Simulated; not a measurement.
# Si_Mg (+2) in a 54-atom cell of MgO (Fm-3m), part 2 of 2

One charge state (+2) of a substitutional impurity in MgO (Fm-3m), run in a cell of 54 host atoms with 1 Mg taken out and 1 Si put in.

Plane-wave PAW DFT, r2SCAN; relaxation and single points of a defect supercell at fixed charge in a uniform background.

So far: The starting structure; Geometry, r2SCAN.

## 3. Single point on the relaxed structure

Level of this step: plane-wave PAW DFT, r2SCAN; single point of a charged defect supercell on the structure relaxed with r2SCAN; PAW set soft_1.

Defect states can disperse in a cell of this size, so the energy is taken again at a 2×2×2 shifted mesh, on the relaxed structure. This run also reports how far each state near the gap is spread.

The sampling is now a 2×2×2 shifted mesh.

File qp2.point/input.yaml:

```yaml
crystal:
  checkpoint: "../qp2.relax.run"
  host: checkpoint
total_charge: 2
basis:
  ecutwfc: 500
  xc_grid: 2
hamiltonian:
  xc: r2scan
  pseudopotentials: { kind: paw, paw: { folder: soft_1 } }
kpoints:
  mp_grid: { grid: [2, 2, 2], shift: [0.5, 0.5, 0.5] }
scf:
  occupations: { method: fermi_dirac, width: 0.01 }
  max_iter: 100
output:
  forces: true
  eigenvalues: true
  charged_corrections:
    epsilon: 3.24
    static_epsilon: 10.37
    defect_position: [0.666667, 0.666667, 0.333333]
  eigenstates: { localisation: true }
  populations: true
  band_densities: [{ bands: [v1, v1] }, { bands: [c1, c1] }]
  write_density: true
  write_potential: true
  volumetric_format: npy
  elf: true
checkpoint:
  read: "../qp2.relax.run"
  write: "../qp2.point.run"
  compress: false
  write_wavefunctions: false
  write_every: 100000
```

Command:

```sh
$ dft run input.yaml --threads 4 --pin off --max-ram 7536MiB --backend cpu --events-out ev --progress --plain --runs-dir out
```

Numbers of over 12 decimals in the logs are rounded to 6 here.

What it wrote:

```text
[...]
crystal.checkpoint: the structure is that of <dir>, a `relax` run, at its step 6: its result, under r2scan at a charge of 2 e; 54 atoms read, 0 with a starting moment; crystal.structure_sha256 for this input is
[...]
Crystal: 54 atoms, lattice volume = 502.776 Å³
Basis set: ecut = 500 eV, 12675 PW (Γ), exchange–correlation on 144×144×144 points (8 copies of the dense FFT grid, shifted against one another)
Bands: 266, of which v1, the nominal top of the filled ones, is band 212 counted from 1 (211 counted from 0)
Symmetry: 1 space group operations
[...]
k-points: 4 of 8 (time reversal used)
[...]
SCF iter   6: F=-66186.633595 eV  HF=-66186.633595 eV  |F-HF|=2.29e-8  |Δ(HF+E_count)|=   2.41e-7  Δρ=4.87e-6  dr2=6.68e-8  dr2_τ=1.26e-8  ethr=2.36e-11  ⟨swp⟩=10.5  Hψ=7348  notcnv=0
SCF 1 converged in 6 iterations: F = -66186.633595 eV  dr2 = 6.68e-8
[...]
SCF converged after 6 iterations
Free energy (F): -66186.633595 eV
[...]
Internal energy: -66186.633595 eV  (E = F + TS)
E sigma→0 (E₀):  -66186.633595 eV
Fermi energy:    10.545161 eV
[...]
--- Forces (eV/Å), atoms counted from 1 ---
  atom   1  Mg     0.00245908    -0.00131416    -0.01319022
  atom   2  O      0.00879592     0.00720212    -0.00047052
  [... 25 atoms left out ...]
  atom  28  O     -0.01604631    -0.01698398    -0.05696895
  [... 3 atoms left out ...]
  atom  32  O     -0.01938175    -0.04908609    -0.02090237
  atom  33  Mg     0.00989008    -0.00377343    -0.00020560
  atom  34  O      0.05580517     0.01868021     0.01689240
  [... 9 atoms left out ...]
  atom  44  O     -0.05368939    -0.01827747    -0.01810166
  atom  45  Mg    -0.00670661     0.01020103     0.00316094
  atom  46  O      0.01802424     0.04761299     0.02017182
  atom  47  Mg    -0.00152988     0.01047476     0.00635350
  [... 2 atoms left out ...]
  atom  50  O      0.01630553     0.02010288     0.05504262
  atom  51  Si    -0.00111992     0.00169948     0.00341978
  [... 3 atoms left out ...]
  max |Σ_I F_I| component: 8.91e-3 eV/Å
--- Charged-cell corrections in eV (Makov–Payne, q = +2.000 e, ε = 3.240 of the electrons, 10.370 with the ions) ---
[...]
E_corr1          = +3.228629  (monopole, q²α_M/2εL)
  F Makov-Payne    = n/a  (the rows are of the electrons' constant alone; dft place-levels tells what screens the charge)
[...]
--- Band table (eV) ---
[...]
[... further k-points left out ...]
--- Löwdin populations: 54 sites ---
  site symbol       q [e]
     0     Mg      8.4304
     1      O      7.4099
  [... 25 atoms left out ...]
    27      O      7.1793
  [... 3 atoms left out ...]
    31      O      7.1797
    32     Mg      8.4248
    33      O      7.1793
  [... 9 atoms left out ...]
    43      O      7.1793
    44     Mg      8.4248
    45      O      7.1796
    46     Mg      8.4248
  [... 2 atoms left out ...]
    49      O      7.1792
    50     Si      2.5310
  [... 3 atoms left out ...]
  spilling = 0.008488 (of n_electrons = 424.000000)
--- Band densities, each state counted as filled ---
  window                                       electrons  max residual (eV)  cut levels
  bands: [v1, v1]                               2.000000            8.0e-10           1
  bands: [c1, c1]                               2.000000             1.1e-4           0
```

Wall time 60 s (4 threads of Arm Neoverse V1, shared host); peak memory 3.4 GiB.

Under r2SCAN at a 2×2×2 shifted mesh the largest force component on this structure is 0.06 eV/Å.

From eigenstates.tsv, first k-point; energies on the run's zero. The participation number counts the atoms that a state is spread over, of 54; bands count from 0.

| spin | band | energy (eV) | occupation | participation | largest share on | share |
| --- | --- | --- | --- | --- | --- | --- |
| both | 206 | 7.242 | 2.00 | 20.2 | O54 | 0.07 |
| both | 207 | 7.262 | 2.00 | 26.5 | O42 | 0.05 |
| both | 208 | 7.386 | 2.00 | 24.1 | O18 | 0.07 |
| both | 209 | 7.386 | 2.00 | 24.1 | O4 | 0.06 |
| both | 210 | 7.647 | 2.00 | 27.0 | O52 | 0.05 |
| both | 211 | 7.647 | 2.00 | 27.0 | O26 | 0.05 |
| both | 212 | 13.436 | 0.00 | 47.9 | Si51 | 0.05 |
| both | 213 | 15.329 | 0.00 | 44.1 | Si51 | 0.05 |
| both | 214 | 15.962 | 0.00 | 35.9 | Mg29 | 0.05 |
| both | 215 | 15.964 | 0.00 | 35.9 | Mg11 | 0.06 |
| both | 216 | 16.070 | 0.00 | 34.9 | Si51 | 0.11 |

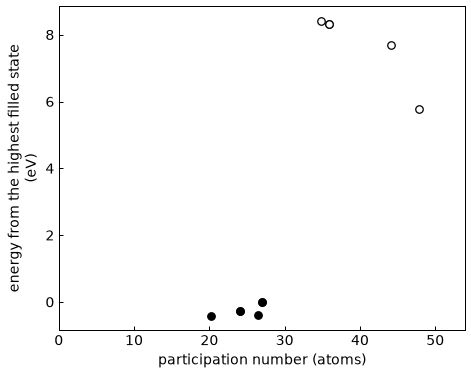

States next to the filling edge at the first k-point: energy against spread. Filled marks are occupied, open marks empty.

Under r2SCAN at the first k-point of a 2×2×2 shifted mesh, the highest filled state is spread over 27 of 54 atoms, and the lowest empty one, 5.79 eV above it, is spread over 48 of 54 atoms.

Löwdin populations of the atoms near the centre, and their excess over far atoms of the same element, which can also hold differences between inequivalent host sites (the log counts sites from 0):

| atom | distance from the centre (Å) | electrons | excess |
| --- | --- | --- | --- |
| Si51 | 0.00 | 2.531 | - |
| O28 | 1.85 | 7.179 | -0.232 |
| O44 | 1.85 | 7.179 | -0.232 |
| O46 | 1.86 | 7.180 | -0.232 |
| O32 | 1.86 | 7.180 | -0.232 |
| O34 | 1.86 | 7.179 | -0.232 |
| O50 | 1.86 | 7.179 | -0.232 |
| Mg45 | 2.99 | 8.425 | -0.007 |

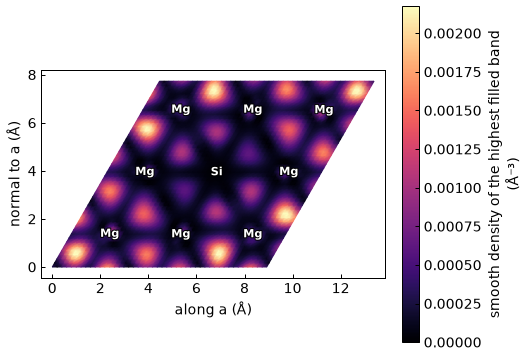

Smooth density of the highest filled band in the ac plane at fractional y = 0.667, through the centre, with atoms of Mg and Si within 0.45 Å of it.

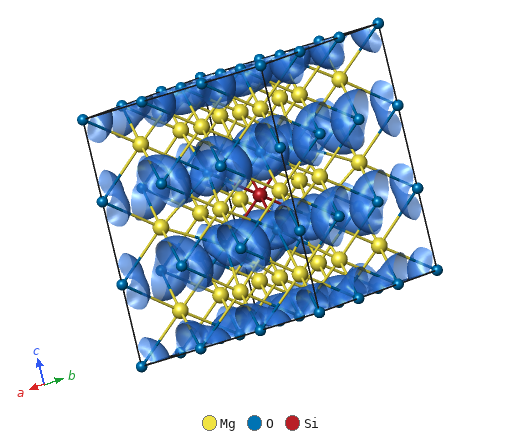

Surface of smooth density of the highest filled band = 0.01 Å⁻³, which holds about 70 % of the integral of its size. Bonds to atoms that aren't drawn are left out.

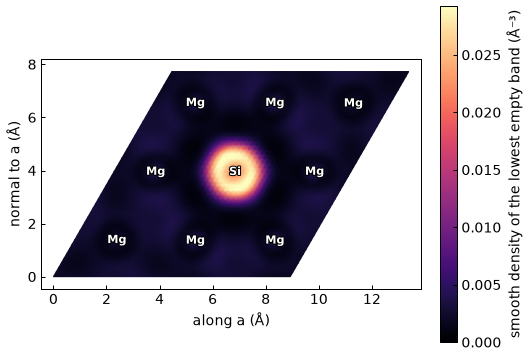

Smooth density of the lowest empty band in the ac plane at fractional y = 0.667, through the centre, with atoms of Mg and Si within 0.45 Å of it.

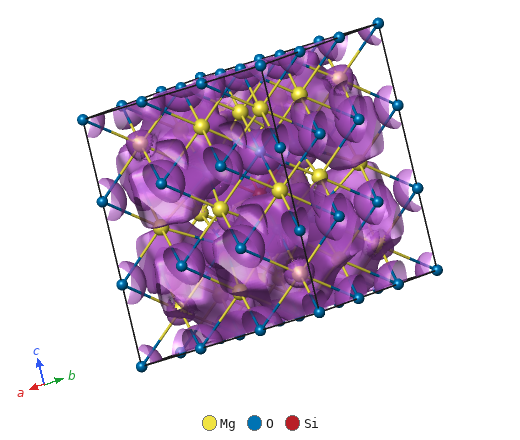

Surface of smooth density of the lowest empty band = 0.0033 Å⁻³, which holds about 70 % of the integral of its size. Bonds to atoms that aren't drawn are left out.

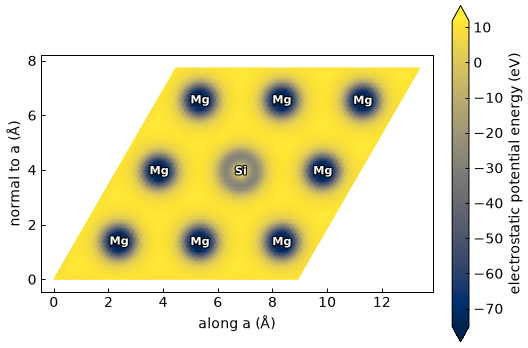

Electrostatic potential energy in the ac plane at fractional y = 0.667, through the centre, with atoms of Mg and Si within 0.45 Å of it. With pseudopotentials it is smooth inside the atoms' cores, unlike the true potential.

From the caveats of place-levels on the r2SCAN run of this state at a 2×2×2 shifted mesh, each cut to its opening words:

- charge +2: it parts from the run at its places by a charge that spreads by about 2.7 Å along one vector (1.3 Å or more is wide), by its potential at epsilon 3.24, taken [...]
- charge +2: its alignment with the host at atomic sites is doubtful: the cell is too small to show whether the defect's potential has decayed: take a larger one

## 4. Results

| Quantity | Value |
| --- | --- |
| charge | +2 |
| total moment | none, the run has no spin polarisation |
| energy gained in the first finished relaxation of this state as set up | 4.50 eV, from the randomly displaced start |
| largest displacement from the ideal sites | 0.25 Å |
| neighbours of Si51 | O 1.85, O 1.85, O 1.85, O 1.85, O 1.86, O 1.86 Å |
| move of Si51 off its site | 0.00 Å |
| highest filled state at the first k-point | spread over 27 of 54 atoms |
| lowest empty state at the first k-point | 5.79 eV above it, spread over 48 of 54 atoms |

**Reading.** At charge +2 the cell relaxes by 4.50 eV from its start (a figure that depends in part on that start) in its first finished relaxation; after the last one (r2SCAN) atoms stand up to 0.25 Å from the ideal sites; at the first k-point the highest filled state is spread over 27 of 54 atoms and the lowest empty one lies 5.79 eV above it. place-levels (r2SCAN) holds charge +2 at 0 μB, and puts (+2/+1) at 4.92 eV (no change of the lowest state) above the valence top, with a gap of 5.68 eV. The energy fell by 4.501 eV from the randomly displaced start; against the sites as typed, O28 ends farthest off, by 0.25 Å, once the mean shift is taken out. Against a neutral run at the same places, place-levels reads the difference in charge as wide (2.68 Å where it is widest against the cell, wide from 1.26 Å); the carrier so read can be that of either run. Limits: the images are only 8.9 Å apart; r2SCAN makes the gap too small and tends to spread out bound carriers.

[Logs are printed without paths, hosts, clocks, repeated set-up lines and the standing remarks that a program may print on its own settings, such as how far it seeks lower states.]

[Hosts, paths, dates, database ids (printed as entryN), source tags and the programs' standing remarks are cut or masked in the printed files.]

[A defect's name tells the site on which it was built; relaxed atoms can leave that site.]

[For some hosts the program warned that the k-mesh of the response run may be too coarse for force constants and the static dielectric constant; such warnings are not shown here.]
